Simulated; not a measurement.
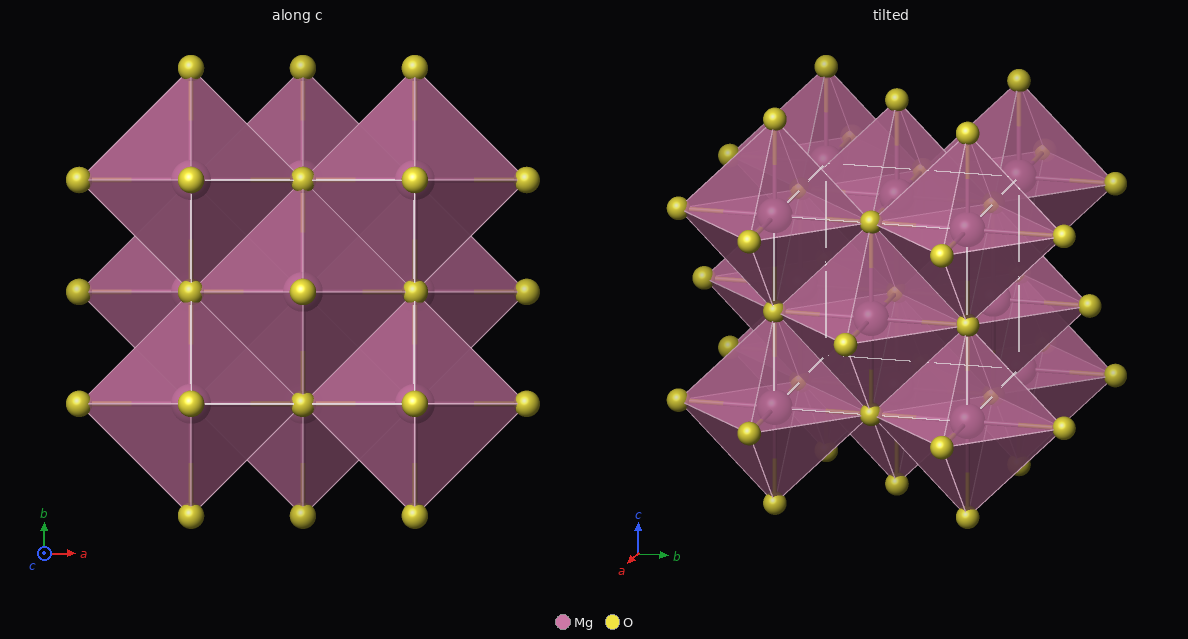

View along the c axis and slightly off an axis, drawn as a polyhedral model. One conventional unit cell is framed, with atoms on its boundary repeated. A few atoms beyond the faces are included.

MgO, space group Fm-3m (No. 225), a = 4.25 Å, b = 4.25 Å, c = 4.25 Å, α = 90.00°, β = 90.00°, γ = 90.00°.

Electronic-structure method: unnamed code, DFT PBE, scalar-relativistic, plane waves, PAW. Parameters: plane-wave cutoff 420 eV, k-points about 0.21 Å⁻¹ apart, Gaussian smearing of 0.05 eV, no spin polarisation.

> How large a gap does the method give, if there is one?

An insulator at this level, with a gap of 4.46 eV on the k-mesh (the true edges may lie between mesh points, so the gap can be somewhat smaller).

> Give the pressure and its sign.

The computed pressure is 0.0 GPa, close to zero.

The model was built from a structure as deposited in the Crystallography Open Database. Earlier steps of the study may have refined or changed the cell and positions. It went into a calculation with the program.

Run time: the PBE single point behind this (6 atoms in its input) took 2.5 s of wall time on 2 threads of Arm Neoverse V2, with a peak memory of 0.36 GiB. The host was shared, so the time is rough. The program was a development build.
